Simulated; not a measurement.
**BaS (Fm-3m): a many-body input that goes wrong, and its mend**

A first try at the G0W0 gap of BaS (Fm-3m), what the program said, and an input that works.

Method: G0W0 on PBE, plane waves, PAW; PAW set soft_1.

## Step 1: The structure

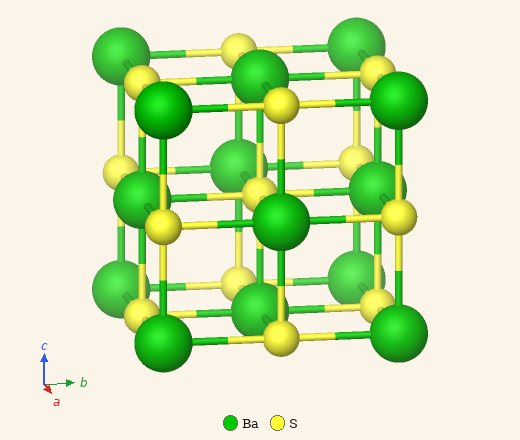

The starting structure, seen slightly off an axis (barium green, sulfur yellow). This picture shows the conventional cell, with its axes. Some periodic images of atoms are drawn too.

The cell and positions come from the Crystallography Open Database and are kept as given unless a step says otherwise. Spin-orbit coupling is left out unless a step names it.

## Step 2: First try

Contents of input.yaml:

```yaml
crystal:
  lattice:
    - [0.0, 3.19375, 3.19375]
    - [3.19375, 0.0, 3.19375]
    - [3.19375, 3.19375, 0.0]
  atoms:
    - { symbol: Ba, position: [0.0, 0.0, 0.0] }
    - { symbol: S, position: [0.5, 0.5, 0.5] }
kpoints:
  mp_grid: { grid: [4, 4, 4] }
hamiltonian:
  xc: pbe
  pseudopotentials: { kind: paw, paw: { folder: soft_1 } }
scf:
  occupations: { method: fixed }
gw:
  n_empty_bands: 105
  ecut_chi: 10
  qp_bands: [v2, c2]
  qp_kpoints: band_edges
  screening: { model: contour_deformation }
```

Command:

```bash
$ dft run input.yaml --threads 24 --pin off --max-ram 82944MiB --backend cuda --events-out ev --progress --plain --runs-dir out --devices 1 --max-vram 78GiB
```

Numbers of over 12 decimals in the logs are rounded to 6 here.

The log of the run:

```text
GPUs: using 1 of 1 available (devices: 1).
Engine: dft, aarch64-unknown-linux-gnu
Pseudopotentials: kind: paw
Pseudopotential: Ba, paw, valence charge 10, recommended cutoff 420 eV (normal), soft_1/Ba.paw
Pseudopotential: S, paw, valence charge 6, recommended cutoff 420 eV (normal), soft_1/S.paw
Functional definition: PBE
  parameter kappa = 0.804
  parameter beta = 0.066725
  exchange = pbe_x(kappa = kappa, mu = beta*pi^2/3)
  correlation = pbe_c(beta = beta)
device memory: the entry about to start is reckoned to put 2.0 GiB on a device that reports 176.0 GiB free (of which the cap on the GPU budget leaves the run 78.0 GiB)
GPU FFT provider: cuFFT
GPU libraries: cuBLAS 13.8.1, cuFFT 12.4.0, cuSOLVER 12.3.2
GPU matrix products: emulated (plane waves: as basis.precision tells), large ones in fixed point in workspaces of 1.00 GiB
Crystal: 2 atoms, lattice volume = 65.153 Å³
Basis set: ecut = 420 eV, 1243 PW (Γ)
Bands: 12, of which v1, the nominal top of the filled ones, is band 8 counted from 1 (7 counted from 0)
Symmetry: 48 space group operations
Space group: Fm-3m (ITA 225), of the structure as read, at distance tolerance 4.0e-5 Å
k-points: 8 of 64
Non-local potential: Ba, projectors of the file, l = 0: 3, l = 1: 2, l = 2: 2, l = 3: 2
Non-local potential: S, projectors of the file, l = 0: 2, l = 1: 2, l = 2: 1
PAW form: soft (Blöchl's): semilocal exchange-correlation on the pseudo side does not see the compensation charge
PAW one-centre angular grid: Ba, 194 points (default); XC on 64 Gauss nodes
PAW one-centre angular grid: S, 110 points (default); XC on 64 Gauss nodes
Initial density: superposition of atomic densities (chi_scale 0.1, normalization cell, long waves kept (reshape's long-wave potential 0.00 eV rms))
Initial wavefunctions: pseudopotential atomic-orbital guess
GPU buffer pool allocated for 32768 grid points (all kernels)
GPU transforms: local potential and band sums: pruned to the plane-wave sphere, on 30×32×32
Functional: x = pbe(κ = 0.804, μ = 0.219515), c = pbe(β = 0.066725)
SCF iter   1: F=—  HF=-6856.108006 eV  |F-HF|=—  |Δ(HF+E_count)|=         —  Δρ=2.16e-2  dr2=4.94e-1  ethr=3.10e-3  ⟨swp⟩=5.5  Hψ=562  notcnv=0  defer=10
preconditioner: auto → none  [insulator: Δε(μ)=1.834 eV  Ē_g=11.949 eV  n_scr=14 (ndim 8)  ℏωp=17.2 eV  f_vac=0.000  ε∞_Penn≈3.1]
SCF iter   2: F=—  HF=-6856.002730 eV  |F-HF|=—  |Δ(HF+E_count)|=   1.05e-1  Δρ=8.94e-3  dr2=9.05e-2  ethr=3.08e-3  ⟨swp⟩=3.9  Hψ=253  notcnv=0  defer=13
SCF iter   3: F=—  HF=-6856.012124 eV  |F-HF|=—  |Δ(HF+E_count)|=   9.39e-3  Δρ=4.85e-3  dr2=1.70e-2  ethr=5.66e-4  ⟨swp⟩=2.0  Hψ=140  notcnv=0  defer=12
SCF iter   4: F=—  HF=-6856.016046 eV  |F-HF|=—  |Δ(HF+E_count)|=   3.92e-3  Δρ=9.22e-4  dr2=9.00e-4  ethr=1.06e-4  ⟨swp⟩=2.4  Hψ=143  notcnv=0  defer=12
SCF iter   5: F=—  HF=-6856.016626 eV  |F-HF|=—  |Δ(HF+E_count)|=   5.81e-4  Δρ=1.25e-4  dr2=7.59e-6  ethr=5.62e-6  ⟨swp⟩=3.1  Hψ=165  notcnv=0  defer=13
SCF iter   6: F=—  HF=-6856.016641 eV  |F-HF|=—  |Δ(HF+E_count)|=   1.46e-5  Δρ=2.31e-5  dr2=7.00e-7  ethr=4.74e-8  ⟨swp⟩=2.1  Hψ=157  notcnv=0  defer=8
SCF iter   7: F=-6856.016641 eV  HF=-6856.016641 eV  |F-HF|=1.12e-9  |Δ(HF+E_count)|=   2.56e-7  Δρ=1.85e-6  dr2=2.37e-9  ethr=6.25e-10  ⟨swp⟩=6.6  Hψ=635  notcnv=0
SCF 1 converged in 7 iterations: F = -6856.016641 eV  dr2 = 2.37e-9
[...]
device memory: the entry about to start is reckoned to put 3.1 GiB on a device that reports 173.1 GiB free (of which the cap on the GPU budget leaves the run 78.0 GiB)
NSCF: frozen V_eff on 8 k-points
[...]
device memory: the entry about to start is reckoned to put 6.9 GiB on a device that reports 173.0 GiB free (of which the cap on the GPU budget leaves the run 78.0 GiB)
NSCF: frozen V_eff on 8 k-points
G₀W₀ screening: q 1/8
[... further progress lines ...]
device memory: the entry about to start is reckoned to put 0.3 GiB on a device that reports 173.0 GiB free (of which the cap on the GPU budget leaves the run 78.0 GiB)
NSCF: frozen V_eff on 1 k-points
SCF converged after 7 iterations
Free energy (F): -6856.016641 eV
Harris-Foulkes:  -6856.016641 eV  (|F-HF|=1.12e-9)
Internal energy: -6856.016641 eV  (E = F + TS)
E sigma→0 (E₀):  -6856.016641 eV
Fermi energy:    5.808615 eV
--- Per-component energies (eV) ---
  E_band       = -50.682005
  E_kinetic    = 265.806732
  E_local      = -433.921119  (includes V_loc(G=0)·N_el)
  E_nonlocal   = 127.501678
  E_hartree    = 126.813224
  E_xc         = -288.117870
  E_vxc        = -212.088604  (∫ρ·V_xc dr)
  E_paw        = -5803.861720  (= ΣΔE_a)
  E_vpaw       = -51.606486  (= ΣTr[D̂ρ^β])
  E_aug_tail   = -0.000002  (compensation charges beyond the density's cutoff)
  E_ewald      = -850.237565
  E_smearing   = -0.000000  (= −TS)
  E_closure    = -0.000000  (closes the sum)
  Σ components = -6856.016641   (vs F -6856.016641, Δ=0.00e0)
--- Band table (eV; the first three rows and the last of 8) ---
  k-point 0: bands = [... 4 lower, -4.4796, 5.8086, 5.8086, 5.8086, 9.4954, 9.7703, 9.7703, 9.7703]
  k-point 1: bands = [... 4 lower, -3.6884, 4.7127, 5.2296, 5.2296, 9.9301, 10.6110, 10.6110, 11.2753]
  k-point 2: bands = [... 4 lower, -3.2288, 3.9527, 4.7957, 4.7957, 11.3587, 11.4422, 12.2154, 12.2154]
  k-point 7: bands = [... 4 lower, -3.8362, 4.7503, 5.3850, 5.3850, 10.1022, 10.1022, 12.1710, 12.7256]
--- G₀W₀: contour deformation, 6 samples at zero and on the imaginary axis and 2 off it, 64 q-points, 105 empty bands' worth ---
  eigenvalues of the whole cell's RPA ε∞ on this k-mesh (on a slab, of 1 + 4πα/V) = 5.4716, 5.4716, 5.4716; static W/v taken at q = 0 is 0.182763
  gw.qp_kpoints: band_edges: 6 of 8 stored k-points solved, in 1 pass; an edge of the gap read off the rows below is read off those points alone
    valence top: of the k-points left out ik 1 came nearest to being solved in a further pass, in band 8 (counted from 1, as in the quasiparticle table): it holds the edge there only if its correction is more favourable than any solved in that band by at least 0.579 eV; those differ by 0.129 eV
    conduction bottom: of the k-points left out ik 4 came nearest to being solved in a further pass, in band 9 (counted from 1, as in the quasiparticle table): it holds the edge there only if its correction is more favourable than any solved in that band by at least 1.246 eV; those differ by 0.322 eV
    ik  band        ε_KS         Σx   Σc(E_QP)       V_xc       Z   E_QP_lin       E_QP  E_QP is
     0     7      5.8086   -17.6004     2.6965   -14.5689  0.8024     5.4718     5.4736  root
     0     8      5.8086   -17.6004     2.6965   -14.5689  0.8024     5.4718     5.4736  root
     0     9      9.4954    -5.5856    -3.4371    -9.6112  0.8216    10.0890    10.0839  root
     0    10      9.7703    -5.4150    -3.5877    -9.9499  0.8135    10.7344    10.7175  root
     2     7      4.7957   -16.7367     2.9211   -13.3514  0.7860     4.3270     4.3315  root
     2     8      4.7957   -16.7367     2.9211   -13.3514  0.7860     4.3270     4.3315  root
     2     9     11.3587    -4.9556    -3.7565    -9.4392  0.7994    12.0960    12.0858  root
     2    10     11.4422    -6.9739    -3.9519   -11.9418  0.7892    12.4879    12.4582  root
     3     7      5.6681   -17.4671     2.7096   -14.3919  0.8009     5.3003     5.3026  root
     3     8      5.6681   -17.4671     2.7096   -14.3919  0.8009     5.3003     5.3026  root
     3     9      8.6845    -4.8924    -3.4003    -9.0141  0.8187     9.4139     9.4059  root
     3    10     10.5844    -6.0577    -3.5626   -10.4866  0.8163    11.4643    11.4507  root
     5     7      4.8727   -16.8856     2.9166   -13.5161  0.7874     4.4155     4.4198  root
     5     8      5.4097   -17.0748     2.7027   -13.9519  0.7980     4.9863     4.9895  root
[...]
6    10     11.8299    -7.4755    -3.6036   -12.5904  0.8145    13.3928    13.3413  root
     7     7      5.3850   -17.2865     2.7485   -14.0996  0.7978     4.9431     4.9466  root
     7     8      5.3850   -17.2865     2.7485   -14.0996  0.7978     4.9431     4.9466  root
     7     9     10.1022    -5.7881    -3.6283   -10.3166  0.8066    11.0158    11.0023  root
     7    10     10.1022    -5.7881    -3.6283   -10.3166  0.8066    11.0158    11.0023  root
```

Run time: 1.7 s. Hardware: 1 × NVIDIA GB200 (shared by 2 runs) with 24 threads of Arm Neoverse V2, shared host; peak memory 1.2 GiB.

The column dr2 measures how far the density is from self-consistency, as an energy; F and HF (Harris–Foulkes) agree once it is small.

**Diagnosis.**

The run ended normally, though the input holds a fault or crude settings.

The fault: screening cutoff of 10 eV. Nearly all local fields and short-range correlation are left out.

It printed a gap of 3.16 eV, which is an artefact of the settings.

## Step 3: A better input

G0W0 replaces the xc potential by the self-energy, built once from these orbitals. Only a window of levels is corrected, while the sums run over the empty bands that the input names. This step takes PAW set soft_1 files.

input.yaml: that of step 2 with these lines changed.

```diff
@@ -16,4 +16,4 @@
 gw:
-  n_empty_bands: 105
-  ecut_chi: 10
+  n_empty_bands: 194
+  ecut_chi: 120
   qp_bands: [v2, c2]
```

The log of the run:

```text
GPUs: using 1 of 1 available (devices: 1).
[...]
GPU FFT provider: cuFFT
GPU libraries: cuBLAS 13.8.1, cuFFT 12.4.0, cuSOLVER 12.3.2
[...]
Crystal: 2 atoms, lattice volume = 65.153 Å³
Basis set: ecut = 420 eV, 1243 PW (Γ)
Bands: 12, of which v1, the nominal top of the filled ones, is band 8 counted from 1 (7 counted from 0)
[... 1 set-up line as in the run before ...]
[...]
k-points: 8 of 64
[...]
GPU buffer pool allocated for 32768 grid points (all kernels)
[...]
SCF iter   1: F=—  HF=-6856.108006 eV  |F-HF|=—  |Δ(HF+E_count)|=         —  Δρ=2.16e-2  dr2=4.94e-1  ethr=3.10e-3  ⟨swp⟩=5.5  Hψ=562  notcnv=0  defer=10
[...]
SCF iter   7: F=-6856.016641 eV  HF=-6856.016641 eV  |F-HF|=1.12e-9  |Δ(HF+E_count)|=   2.56e-7  Δρ=1.85e-6  dr2=2.37e-9  ethr=6.25e-10  ⟨swp⟩=6.6  Hψ=635  notcnv=0
SCF 1 converged in 7 iterations: F = -6856.016641 eV  dr2 = 2.37e-9
[...]
0     7      5.8086   -17.6004     2.1359   -14.5689  0.7516     4.8973     4.9132  root
     0     8      5.8086   -17.6004     2.1359   -14.5689  0.7516     4.8973     4.9132  root
     0     9      9.4954    -5.5856    -3.7715    -9.6112  0.8057     9.7505     9.7495  root
     0    10      9.7703    -5.4150    -4.0077    -9.9499  0.7979    10.3023    10.2975  root
     2     7      4.7957   -16.7367     2.4265   -13.3514  0.7397     3.8133     3.8369  root
     2     8      4.7957   -16.7367     2.4265   -13.3514  0.7397     3.8133     3.8369  root
     2     9     11.3587    -4.9556    -4.0606    -9.4392  0.7856    11.7837    11.7817  root
     2    10     11.4422    -6.9739    -4.4135   -11.9418  0.7622    12.0045    11.9966  root
[...]
7     7      5.3850   -17.2865     2.2283   -14.0996  0.7531     4.4066     4.4264  root
     7     8      5.3850   -17.2865     2.2283   -14.0996  0.7531     4.4066     4.4264  root
     7     9     10.1022    -5.7881    -4.0316   -10.3166  0.7873    10.6019    10.5990  root
     7    10     10.1022    -5.7881    -4.0316   -10.3166  0.7873    10.6019    10.5990  root
[key lines of the parts left out:]
SCF converged after 7 iterations
Free energy (F): -6856.016641 eV
Fermi energy:    5.808615 eV
```

It took 2.7 s on 1 × NVIDIA GB200 (shared by 2 runs) with 24 threads; peak memory 1.3 GiB.

This step gave:

- bands summed: 202
- RPA ε∞ on this mesh (eigenvalues): 4.646, 4.646, 4.646
- plane waves in the screening matrix: 181
- q-points in the mesh: 64
- G0W0 gap on the mesh: 3.408 eV
- k of the valence top: 0, 0, 0
- k of the conduction bottom: 0, -0.5, -0.5
- starting gap on the mesh: 2.202 eV
- Z at the valence top: 0.7516
- Z at the conduction bottom: 0.8082
- least direct G0W0 gap on the computed points: 3.538 eV

The gap on the mesh goes from 2.20 eV to 3.41 eV, a correction of +1.21 eV. Between the two edge states, bare exchange in place of the xc potential would open the gap by 6.91 eV, and correlation takes back 5.70 eV.

## Step 4: What came out

```
first try  : converged after 1.7 s
better run : G0W0 gap on the mesh 3.41 eV (4×4×4 mesh, 194 empty bands, screening to 120 eV, PAW set soft_1 files)
```

What this shows: The second run differs in: empty bands and screening cutoff (eV). Bands and cutoff are finite, so the gap is not at the basis limit. The miss can reach some tenths of an eV and take either sign; the mesh is an error of its own. The many-body steps are scalar-relativistic: spin-orbit coupling is not in them.

[Paths, hosts, dates, memory and timing lines, banners, echoed tables and standing remarks are left out of the program output.]

[Logs are printed without paths, hosts, clocks, repeated set-up lines and the standing remarks that a program may print on its own settings, such as how far it seeks lower states.]

[Runs of the session that timed out or met a known fault of the program may be left out.]

[Cells called generated may have been cut or substituted from an entry of the Crystallography Open Database or the Materials Project.]

[Hosts, paths, dates, database ids (printed as entryN), source tags and the programs' standing remarks are cut or masked in the printed files.]
